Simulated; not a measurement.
# VRu: substituted relatives

The structure type of VRu is kept and its elements are changed: V → Al. Wanted are volume, gap and formation energy of each.

Computed with an electronic-structure code (DFT PBEsol, scalar-relativistic, plane waves, PAW, unless a step's input says otherwise).

1 further run of the same task is left out (set aside as unsound or not needed). Runs told in other sessions of the task aren't counted.

### 1 The starting structure

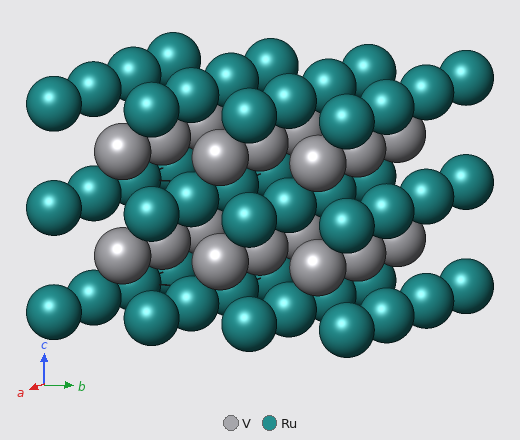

The starting structure, seen slightly off an axis (vanadium grey, ruthenium teal). 3×3×2 cells are drawn. Atoms on the faces are drawn again on the opposite ones.

As a file:

```
V Ru
1.0
     2.97121    0.00000    0.00000
     0.00000    2.97121    0.00000
     0.00000    0.00000    2.97121
V Ru
1 1
Direct
  0.50000 0.50000 0.50000
  0.00000 0.00000 0.00000
```

It is the result of an earlier relaxation at this level (volume 13.12 Å³/atom; gap on the mesh: none (metal), site moments up to 0.3 μB).

### 2 V → Al: the starting cell

The start of AlRu: fractional positions of relaxed VRu, cell scaled by 0.926, a guess from tabulated radii.

### 3 Probe: one point at the start (AlRu)

input.yaml

```yaml
crystal:
  lattice:
    - [2.7511891857, 0.0, 0.0]
    - [0.0, 2.7511891857, 0.0]
    - [0.0, 0.0, 2.7511891857]
  atoms:
    - { symbol: Al, position: [0.5, 0.5, 0.5] }
    - { symbol: Ru, position: [0.0, 0.0, 0.0] }
basis:
  ecutwfc: 420
kpoints:
  mp_grid: { grid: [6, 6, 6] }
hamiltonian:
  xc: pbesol
scf:
  occupations: { method: gaussian, width: 0.1 }
output:
  forces: true
  stress: true
  eigenvalues: true
```

The run is started by

```
dft run input.yaml --threads 1 --pin off --max-ram 2560MiB --backend cpu --events-out ev --progress --plain --runs-dir out
```

The program printed, cut to the lines that bear on the results:

```text
Warning: RAYON_NUM_THREADS=1 ignored (pool sized by the plan → 1); use --threads N
[...]
Pseudopotentials: kind: paw
Pseudopotential: Al, paw, valence charge 3, recommended cutoff 420 eV (normal), Al.paw
Pseudopotential: Ru, paw, valence charge 16, recommended cutoff 420 eV (normal), Ru.paw
Functional definition: PBEsol
[...]
Crystal: 2 atoms, lattice volume = 20.824 Å³
Basis set: ecut = 420 eV, 437 PW (Γ), exchange–correlation on 40×40×40 points (8 copies of the dense FFT grid, shifted against one another)
Bands: 14, of which v1, the nominal top of the filled ones, is band 10 counted from 1 (9 counted from 0)
Symmetry: 48 space group operations
Space group: Pm-3m (ITA 221), of the structure as read, at distance tolerance 2.8e-5 Å
k-points: 20 of 216
[...]
SCF iter   1: F=—  HF=-6341.114063 eV  |F-HF|=—  |Δ(HF+E_count)|=         —  Δρ=2.02e-2  dr2=3.82e-2  ethr=1.77e-3  ⟨swp⟩=5.0  Hψ=1536  notcnv=0
[...]
SCF iter   6: F=-6341.101952 eV  HF=-6341.101952 eV  |F-HF|=1.09e-11  |Δ(HF+E_count)|=   1.56e-8  Δρ=1.34e-6  dr2=9.07e-11  ethr=2.33e-10  ⟨swp⟩=3.9  Hψ=1125  notcnv=0
[...]
SCF converged after 6 iterations
Free energy (F): -6341.101952 eV
[...]
E sigma→0 (E₀):  -6341.096009 eV
Entropy (-TS):   -0.011887 eV (-5.943 meV/atom)
Fermi energy:    21.301938 eV
[...]
--- Forces (eV/Å), atoms counted from 1 ---
  atom   1  Al     0.00000000    -0.00000000     0.00000000
  atom   2  Ru    -0.00000000     0.00000000    -0.00000000
[...]
--- Stress (GPa, compression-positive) ---
       86.382333       0.000000       0.000000
        0.000000      86.382333       0.000000
        0.000000       0.000000      86.382333
  P = ⅓ Tr σ = 86.3823 GPa (863.823 kbar)
--- Band table (eV; the first three rows and the last of 20) ---
  k-point 0: bands = ["-50.3838", "-20.3096", "-20.3096", "-20.3096", "10.3280", "16.2951", "16.2951", "21.7587", "21.7587", "21.7587", "28.9231", "28.9231", "28.9231", "33.9844"]
[...]
```

It took 0.58 s on 1 thread of Intel Xeon Platinum 8488C (Sapphire Rapids), shared host; peak memory 0.33 GiB.

From the probe: pressure 86.4 GPa, largest force 0.00 eV/Å, gap on this mesh none (metal). With stress or forces this large, a rough relaxation on a coarse mesh goes ahead of the careful one.

### 4 A loose first relaxation (AlRu)

input.yaml, as its differences from that of step 3:

```diff
@@ -11,3 +11,3 @@
 kpoints:
-  mp_grid: { grid: [6, 6, 6] }
+  mp_grid: { grid: [8, 8, 8] }
 hamiltonian:
@@ -20 +20,6 @@
   eigenvalues: true
+relax:
+  adjacent_minimum: "off"
+  f_tol: 0.05
+  max_steps: 60
+  cell: { stress_tol: 0.5 }
```

The run is started by

```
dft run input.yaml --threads 1 --pin off --max-ram 2560MiB --backend cpu --events-out ev --progress --plain --runs-dir out
```

The program printed:

```text
Warning: RAYON_NUM_THREADS=1 ignored (pool sized by the plan → 1); use --threads N
Engine: dft, x86_64-unknown-linux-gnu
Pseudopotentials: kind: paw
Pseudopotential: Al, paw, valence charge 3, recommended cutoff 420 eV (normal), Al.paw
Pseudopotential: Ru, paw, valence charge 16, recommended cutoff 420 eV (normal), Ru.paw
Functional definition: PBEsol
  exchange = pbesol_x
  correlation = pbesol_c
Crystal: 2 atoms, lattice volume = 20.824 Å³
Basis set: ecut = 420 eV, 437 PW (Γ), exchange–correlation on 40×40×40 points (8 copies of the dense FFT grid, shifted against one another)
Bands: 14, of which v1, the nominal top of the filled ones, is band 10 counted from 1 (9 counted from 0)
Symmetry: 48 space group operations
Space group: Pm-3m (ITA 221), of the structure as read, at distance tolerance 2.8e-5 Å
k-points: 35 of 512
Non-local potential: Al, projectors of the file, l = 0: 2, l = 1: 2, l = 2: 1
Non-local potential: Ru, projectors of the file, l = 0: 3, l = 1: 2, l = 2: 2, l = 3: 1
PAW form: soft (Blöchl's): semilocal exchange-correlation on the pseudo side does not see the compensation charge
PAW frozen core: Al, regenerated for the run's functional, and the local potential with it (the file was generated under x = pbe(κ = 0.804, μ = 0.2195149727645171), c = pbe(β = 0.06672455060314922))
PAW frozen core: Ru, regenerated for the run's functional, and the local potential with it (the file was generated under x = pbe(κ = 0.804, μ = 0.2195149727645171), c = pbe(β = 0.06672455060314922))
PAW one-centre angular grid: Al, 110 points (default); XC on 64 Gauss nodes
PAW one-centre angular grid: Ru, 590 points (default); XC on 64 Gauss nodes
Initial density: superposition of atomic densities (neutral atoms: chi_scale 0, normalization atom), corrected by the library's trained network
Initial wavefunctions: pseudopotential atomic-orbital guess
Functional: x = pbesol(κ = 0.804, μ = 0.12345679012345678), c = pbesol(β = 0.046)
SCF iter   1: F=—  HF=-6341.055004 eV  |F-HF|=—  |Δ(HF+E_count)|=         —  Δρ=8.57e-3  dr2=1.16e-2  ethr=1.77e-3  ⟨swp⟩=5.0  Hψ=2670  notcnv=0
preconditioner: auto → none  [metal: Δε(μ)=0.086 eV  Ē_g=11.096 eV  σ=0.100 eV  W_gap=0.43  n_scr=6 (ndim 8)  ℏωp=27.0 eV  f_vac=0.000  D(μ)=1.81/eV (n_scr^D=26)  sad-step TF]
SCF iter   2: F=—  HF=-6341.051232 eV  |F-HF|=—  |Δ(HF+E_count)|=   3.77e-3  Δρ=4.75e-3  dr2=4.32e-3  ethr=6.11e-5  ⟨swp⟩=1.1  Hψ=773  notcnv=0
SCF iter   3: F=—  HF=-6341.050227 eV  |F-HF|=—  |Δ(HF+E_count)|=   1.01e-3  Δρ=4.73e-4  dr2=3.85e-5  ethr=2.27e-5  ⟨swp⟩=2.0  Hψ=779  notcnv=0
SCF iter   4: F=—  HF=-6341.050247 eV  |F-HF|=—  |Δ(HF+E_count)|=   2.00e-5  Δρ=1.26e-4  dr2=2.80e-6  ethr=2.02e-7  ⟨swp⟩=2.0  Hψ=657  notcnv=0
iter 5 did not close the SCF: its close was put off for the readings that it lacked (scf_convergence_deferred on its scf_iter line)
SCF iter   5: F=-6341.050246 eV  HF=-6341.050246 eV  |F-HF|=1.61e-8  |Δ(HF+E_count)|=   7.29e-7  Δρ=1.15e-5  dr2=2.17e-8  ethr=1.47e-8  ⟨swp⟩=2.5  Hψ=721  notcnv=0
SCF iter   6: F=-6341.050246 eV  HF=-6341.050246 eV  |F-HF|=4.91e-11  |Δ(HF+E_count)|=   3.21e-9  Δρ=7.78e-7  dr2=8.08e-11  ethr=1.14e-10  ⟨swp⟩=3.6  Hψ=1894  notcnv=0
SCF 1 converged in 6 iterations: F = -6341.050246 eV  dr2 = 8.08e-11
relax step   1: F+E_penalty+E_count = -6341.05024599 eV  Δ(F+E_penalty+E_count) = +0.000e0 eV  max|allowed force component| = 6.081e-31 eV/Å  Δτ_max = 0.0000 Å  P = +86.475 GPa  Ω = 20.824 Å³  (6 SCF iters, dr2 threshold 1.00e-7 eV, accepted)
Crystal: 2 atoms, lattice volume = 24.020 Å³
Basis set: ecut = 420 eV, 461 PW (Γ), exchange–correlation on 40×40×40 points (8 copies of the dense FFT grid, shifted against one another)
Initial density: handed on by an earlier stage of this run
Initial wavefunctions: those handed on with the density
iter 1 solved again at ethr=3.08e-4 eV; its pass at ethr=3.10e-3 eV (dr2=5.86e-2 eV) is discarded
SCF iter   1: F=—  HF=-6342.112759 eV  |F-HF|=—  |Δ(HF+E_count)|=         —  Δρ=1.44e-2  dr2=5.84e-2  ethr=3.08e-4  ⟨swp⟩=2.0  Hψ=3197  notcnv=0
preconditioner: auto → none  [insulator: Δε(μ)=0.102 eV  Ē_g=9.815 eV  σ=0.100 eV  W_gap=0.51  n_scr=6 (ndim 8)  ℏωp=25.1 eV  f_vac=0.000  D(μ)=1.96/eV (n_scr^D=26)  ε∞_Penn≈7.6]
SCF iter   2: F=—  HF=-6342.097635 eV  |F-HF|=—  |Δ(HF+E_count)|=   1.51e-2  Δρ=5.71e-3  dr2=6.77e-3  ethr=3.07e-4  ⟨swp⟩=2.1  Hψ=615  notcnv=0
SCF iter   3: F=—  HF=-6342.095063 eV  |F-HF|=—  |Δ(HF+E_count)|=   2.57e-3  Δρ=6.89e-4  dr2=9.68e-5  ethr=3.56e-5  ⟨swp⟩=2.0  Hψ=601  notcnv=0
SCF iter   4: F=—  HF=-6342.095037 eV  |F-HF|=—  |Δ(HF+E_count)|=   2.63e-5  Δρ=1.16e-4  dr2=1.75e-6  ethr=5.10e-7  ⟨swp⟩=2.4  Hψ=701  notcnv=0
iter 5 did not close the SCF: its close was put off for the readings that it lacked (scf_convergence_deferred on its scf_iter line)
SCF iter   5: F=-6342.095037 eV  HF=-6342.095037 eV  |F-HF|=4.26e-8  |Δ(HF+E_count)|=   3.06e-8  Δρ=1.34e-5  dr2=4.74e-8  ethr=9.21e-9  ⟨swp⟩=2.3  Hψ=737  notcnv=0
SCF iter   6: F=-6342.095037 eV  HF=-6342.095037 eV  |F-HF|=4.65e-10  |Δ(HF+E_count)|=   1.04e-8  Δρ=2.35e-6  dr2=6.85e-10  ethr=2.49e-10  ⟨swp⟩=2.3  Hψ=1668  notcnv=0
SCF 2 converged in 6 iterations: F = -6342.095037 eV  dr2 = 6.85e-10
relax step   2: F+E_penalty+E_count = -6342.09503721 eV  Δ(F+E_penalty+E_count) = -1.045e0 eV  max|allowed force component| = 1.479e-31 eV/Å  Δτ_max = 0.0000 Å  P = +25.167 GPa  Ω = 24.020 Å³  energy of the carried Pulay correction = -1.637e-3 eV  (6 SCF iters, dr2 threshold 2.00e-7 eV, accepted)
Crystal: 2 atoms, lattice volume = 25.632 Å³
Basis set: ecut = 420 eV, 485 PW (Γ), exchange–correlation on 40×40×40 points (8 copies of the dense FFT grid, shifted against one another)
iter 1 solved again at ethr=1.04e-4 eV; its pass at ethr=3.10e-3 eV (dr2=1.98e-2 eV) is discarded
SCF iter   1: F=—  HF=-6342.253111 eV  |F-HF|=—  |Δ(HF+E_count)|=         —  Δρ=7.62e-3  dr2=1.98e-2  ethr=1.04e-4  ⟨swp⟩=1.3  Hψ=3015  notcnv=0
preconditioner: auto → none  [metal: Δε(μ)=0.082 eV  Ē_g=9.235 eV  σ=0.100 eV  W_gap=0.43  n_scr=6 (ndim 8)  ℏωp=24.3 eV  f_vac=0.000  D(μ)=2.34/eV (n_scr^D=26)]
SCF iter   2: F=—  HF=-6342.248840 eV  |F-HF|=—  |Δ(HF+E_count)|=   4.27e-3  Δρ=2.85e-3  dr2=2.33e-3  ethr=1.04e-4  ⟨swp⟩=1.1  Hψ=500  notcnv=0
SCF iter   3: F=—  HF=-6342.248147 eV  |F-HF|=—  |Δ(HF+E_count)|=   6.93e-4  Δρ=3.90e-4  dr2=4.30e-5  ethr=1.22e-5  ⟨swp⟩=2.0  Hψ=676  notcnv=0
SCF iter   4: F=—  HF=-6342.248080 eV  |F-HF|=—  |Δ(HF+E_count)|=   6.64e-5  Δρ=5.36e-5  dr2=1.77e-7  ethr=2.26e-7  ⟨swp⟩=2.3  Hψ=695  notcnv=0
iter 5 did not close the SCF: its close was put off for the readings that it lacked (scf_convergence_deferred on its scf_iter line)
SCF iter   5: F=-6342.248080 eV  HF=-6342.248080 eV  |F-HF|=3.35e-9  |Δ(HF+E_count)|=   1.24e-7  Δρ=4.30e-6  dr2=3.73e-9  ethr=9.33e-10  ⟨swp⟩=2.2  Hψ=729  notcnv=0
SCF iter   6: F=-6342.248080 eV  HF=-6342.248080 eV  |F-HF|=9.09e-13  |Δ(HF+E_count)|=  9.73e-10  Δρ=7.65e-7  dr2=2.10e-11  ethr=1.96e-11  ⟨swp⟩=1.3  Hψ=1417  notcnv=0
SCF 3 converged in 6 iterations: F = -6342.248080 eV  dr2 = 2.10e-11
relax step   3: F+E_penalty+E_count = -6342.24808035 eV  Δ(F+E_penalty+E_count) = -1.530e-1 eV  max|allowed force component| = 3.287e-31 eV/Å  Δτ_max = 0.0000 Å  P = +6.382 GPa  Ω = 25.632 Å³  energy of the carried Pulay correction = -2.378e-3 eV  (6 SCF iters, dr2 threshold 2.00e-7 eV, accepted)
[... 11 lines left out ...]
relax step   4: F+E_penalty+E_count = -6342.26094637 eV  Δ(F+E_penalty+E_count) = -1.287e-2 eV  max|allowed force component| = 6.574e-32 eV/Å  Δτ_max = 0.0000 Å  P = +0.759 GPa  Ω = 26.230 Å³  energy of the carried Pulay correction = -2.640e-3 eV  (6 SCF iters, dr2 threshold 2.00e-7 eV, accepted)
[... 13 lines left out ...]
relax step   5: F+E_penalty+E_count = -6342.26111261 eV  Δ(F+E_penalty+E_count) = -1.662e-4 eV  max|allowed force component| = 1.397e-31 eV/Å  Δτ_max = 0.0000 Å  P = +0.003 GPa  Ω = 26.316 Å³  energy of the carried Pulay correction = -2.677e-3 eV  (6 SCF iters, dr2 threshold 2.00e-7 eV, accepted)
[... 11 lines left out ...]
relax step   6: F+E_penalty+E_count = -6342.27144618 eV  Δ(F+E_penalty+E_count) = -1.033e-2 eV  max|allowed force component| = 1.972e-31 eV/Å  Δτ_max = 0.0000 Å  P = +0.745 GPa  Ω = 26.316 Å³  stress off target by 7.45e-1 GPa  SCF on the basis re-selected at this cell (its energy is not comparable with the rows above)  (6 SCF iters)
[... 14 lines left out ...]
relax step   7: F+E_penalty+E_count = -6342.27162557 eV  Δ(F+E_penalty+E_count) = -1.794e-4 eV  max|allowed force component| = 8.217e-32 eV/Å  Δτ_max = 0.0000 Å  P = +0.039 GPa  Ω = 26.400 Å³  energy of the carried Pulay correction = -2.761e-5 eV  (6 SCF iters, dr2 threshold 2.00e-7 eV, accepted)
iter 1 solved again at ethr=8.76e-9 eV; its pass at ethr=3.10e-3 eV (dr2=1.66e-6 eV) is discarded
SCF iter   1: F=—  HF=-6342.271709 eV  |F-HF|=—  |Δ(HF+E_count)|=         —  Δρ=7.63e-6  dr2=2.88e-9  ethr=8.76e-9  ⟨swp⟩=3.1  Hψ=3943  notcnv=0
preconditioner: auto → none  [metal: Δε(μ)=0.061 eV  Ē_g=8.966 eV  σ=0.100 eV  W_gap=0.33  n_scr=6 (ndim 8)  ℏωp=24.0 eV  f_vac=0.000  D(μ)=2.64/eV (n_scr^D=32)]
iter 2 did not close the SCF: its close was put off for the readings that it lacked (scf_convergence_deferred on its scf_iter line)
SCF iter   2: F=-6342.271633 eV  HF=-6342.271633 eV  |F-HF|=9.95e-10  |Δ(HF+E_count)|=   7.62e-5  Δρ=4.07e-6  dr2=1.03e-9  ethr=1.52e-11  ⟨swp⟩=2.1  Hψ=821  notcnv=0
iter 3 did not close the SCF: its close was put off for the readings that it lacked (scf_convergence_deferred on its scf_iter line)
SCF iter   3: F=-6342.271633 eV  HF=-6342.271633 eV  |F-HF|=3.87e-10  |Δ(HF+E_count)|=  2.44e-10  Δρ=2.89e-6  dr2=3.61e-10  ethr=5.40e-12  ⟨swp⟩=1.0  Hψ=490  notcnv=0
iter 4 did not close the SCF: its close was put off for the readings that it lacked (scf_convergence_deferred on its scf_iter line)
SCF iter   4: F=-6342.271633 eV  HF=-6342.271633 eV  |F-HF|=7.28e-12  |Δ(HF+E_count)|=  2.20e-10  Δρ=2.67e-7  dr2=1.23e-11  ethr=1.90e-12  ⟨swp⟩=2.3  Hψ=634  notcnv=0
iter 5 did not close the SCF: its close was put off for the readings that it lacked (scf_convergence_deferred on its scf_iter line)
SCF iter   5: F=-6342.271633 eV  HF=-6342.271633 eV  |F-HF|=1.82e-12  |Δ(HF+E_count)|=  1.82e-12  Δρ=1.44e-7  dr2=4.49e-12  ethr=1.00e-12  ⟨swp⟩=1.0  Hψ=490  notcnv=0
SCF iter   6: F=-6342.271633 eV  HF=-6342.271633 eV  |F-HF|=1.82e-12  |Δ(HF+E_count)|=    0.00e0  Δρ=5.32e-8  dr2=6.84e-13  ethr=1.00e-12  ⟨swp⟩=2.0  Hψ=1229  notcnv=0
SCF 8 converged in 6 iterations: F = -6342.271633 eV  dr2 = 6.84e-13
relax step   8: F+E_penalty+E_count = -6342.27163281 eV  Δ(F+E_penalty+E_count) = -7.242e-6 eV  max|allowed force component| = 1.643e-32 eV/Å  Δτ_max = 0.0000 Å  P = +0.038 GPa  Ω = 26.400 Å³  stress off target by 3.82e-2 GPa  SCF on the basis re-selected at this cell (its energy is not comparable with the rows above)  (6 SCF iters)
basis re-selected at this cell: Δ(F+E_penalty+E_count) = -7.242e-6 eV, ΔP = -0.001 GPa vs the last step (what re-selecting the basis moved, of the pressure what is left beyond the Pulay correction that the steps carried, after the strain that the cell walked since its last selection, with what the two solves' SCF thresholds leave and, on support functions, any second-order correction that the steps lacked; it is no measure of the basis error at this ecutwfc). This SCF's stress stands 3.82e-2 GPa from its target on what of the cell is left free (relax.cell.stress_tol is 5.00e-1 GPa) and its largest allowed force component is 1.64e-32 eV/Å (relax.f_tol is 5.00e-2 eV/Å): within both
SCF converged after 6 iterations
Free energy (F): -6342.271633 eV
Harris-Foulkes:  -6342.271633 eV  (|F-HF|=1.82e-12)
Internal energy: -6342.258423 eV  (E = F + TS)
E sigma→0 (E₀):  -6342.265028 eV
Entropy (-TS):   -0.013210 eV (-6.605 meV/atom)
Fermi energy:    16.333209 eV
--- Per-component energies (eV) ---
  E_band       = -116.676912
  E_kinetic    = 543.980126
  E_local      = -1786.185745  (includes V_loc(G=0)·N_el)
  E_nonlocal   = 356.748593
  E_hartree    = 633.591044
  E_xc         = -231.010923
  E_vxc        = -270.613933  (∫ρ·V_xc dr)
  E_paw        = -3855.467175  (= ΣΔE_a)
  E_vpaw       = -227.787886  (= ΣTr[D̂ρ^β])
  E_aug_tail   = -0.000191  (compensation charges beyond the density's cutoff)
  E_ewald      = -2004.186586
  E_core_change = 0.272435  (= ΣΔE_core)
  E_smearing   = -0.013210  (= −TS)
  E_closure    = 0.000000  (closes the sum)
  Σ components = -6342.271633   (vs F -6342.271633, Δ=0.00e0)
--- Forces (eV/Å), atoms counted from 1 ---
  atom   1  Al     0.00000000    -0.00000000    -0.00000000
  atom   2  Ru     0.00000000     0.00000000    -0.00000000
  max |Σ_I F_I| component: 1.64e-31 eV/Å
--- Stress (GPa, compression-positive) ---
        0.038237      -0.000000      -0.000000
       -0.000000       0.038237      -0.000000
       -0.000000      -0.000000       0.038237
  P = ⅓ Tr σ = 0.0382 GPa (0.382 kbar)
--- Band table (eV; the first three rows and the last of 35) ---
  k-point 0: bands = ["-55.4310", "-25.4034", "-25.4034", "-25.4034", "6.5114", "12.6081", "12.6081", "16.4821", "16.4821", "16.4821", "22.3994", "22.3994", "22.3994", "27.3069"]
  k-point 1: bands = ["-55.4286", "-25.4364", "-25.4006", "-25.4006", "6.8127", "12.7043", "12.7135", "16.1244", "16.1244", "16.5193", "21.1656", "22.9832", "22.9832", "26.6497"]
  k-point 2: bands = ["-55.4226", "-25.5155", "-25.3940", "-25.3940", "7.6742", "12.7194", "12.9859", "15.4247", "15.4247", "16.6107", "19.4273", "24.3627", "24.3627", "25.2972"]
  k-point 34: bands = ["-55.3813", "-25.5737", "-25.5737", "-25.5737", "11.5666", "11.5666", "11.5666", "17.9455", "17.9455", "18.9470", "20.3990", "20.3990", "20.3990", "24.9791"]
--- Relaxed structure (6 steps of the walk, 6 accepted, 2 SCFs on fresh bases) ---
  F+E_penalty+E_count = -6342.27163281 eV   max|allowed force component| = 1.643e-32 eV/Å   (the final SCF, on the basis selected at the relaxed cell)
  cell:  # Å, volume = 26.4004 Å³
    - [2.9776243632330543, 4.413589455887415e-34, -6.7407548053553255e-34]
    - [1.4685215825952672e-33, 2.9776243632330543, 1.2839532962581572e-34]
    - [-6.7407548053553255e-34, 1.2839532962581572e-34, 2.9776243632330543]
  atoms:
    - { symbol: Al, position: [0.5, 0.5, 0.5] }
    - { symbol: Ru, position: [-5.833628703779245e-36, -1.4584071759449304e-36, -7.292035879725378e-37] }
```

Wall time 5.1 s (1 thread of Intel Xeon Platinum 8488C (Sapphire Rapids), shared host); peak memory 0.35 GiB.

The steps of the relaxation:

| step | energy from step 1 (eV/cell) | largest force component (eV/Å) | pressure (GPa) | volume (Å³) |
| --- | --- | --- | --- | --- |
| 1 | 0.0000 | 0.0000 | 86.48 | 20.82 |
| 2 | -1.0448 | 0.0000 | 25.17 | 24.02 |
| 3 | -1.1978 | 0.0000 | 6.38 | 25.63 |
| 4 | -1.2107 | 0.0000 | 0.76 | 26.23 |
| 5 | -1.2109 | 0.0000 | 0.00 | 26.32 |
| 6 | -1.2212 | 0.0000 | 0.75 | 26.32 |
| 7 | -1.2214 | 0.0000 | 0.04 | 26.40 |
| 8 | -1.2214 | 0.0000 | 0.04 | 26.40 |

Step 1 is the start. Steps 6, 8 each repeat the geometry before them on a plane-wave basis chosen anew, so the energy can jump there without any move.

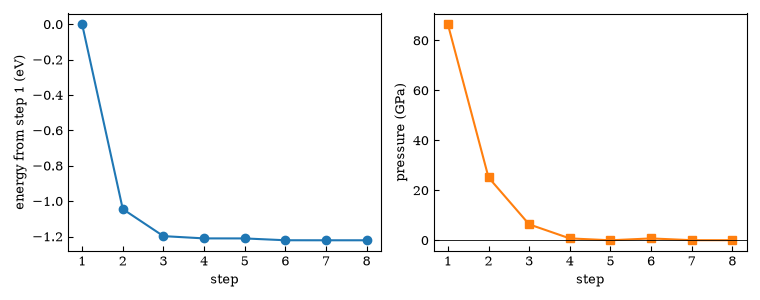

Energy and pressure along the relaxation.

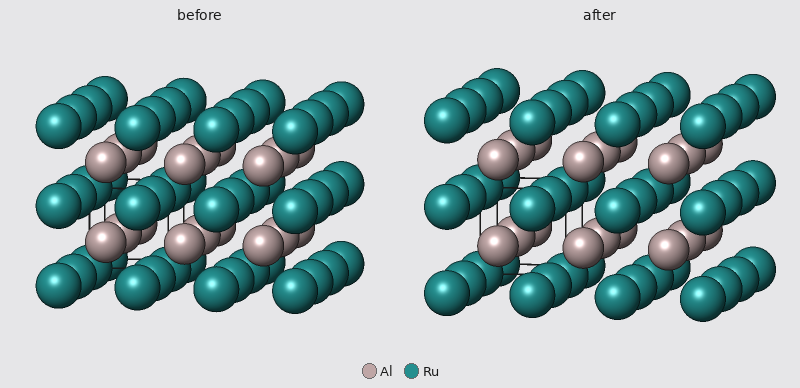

The structure before (left) and after (right) the relaxation, drawn at the same scale.

|  | before | after | change |
| --- | --- | --- | --- |
| a (Å) | 2.751 | 2.978 | +8.2 % |
| b (Å) | 2.751 | 2.978 | +8.2 % |
| c (Å) | 2.751 | 2.978 | +8.2 % |
| volume (Å³/atom) | 10.41 | 13.20 | +26.8 % |
| shortest distance (Å) | 2.383 | 2.579 | +8.2 % |
| space group (0.01 Å) | Pm-3m | Pm-3m | same |

The run keeps the 48 symmetry operations of the start, so it could not have lowered the symmetry.

[end of part 1 of 2]
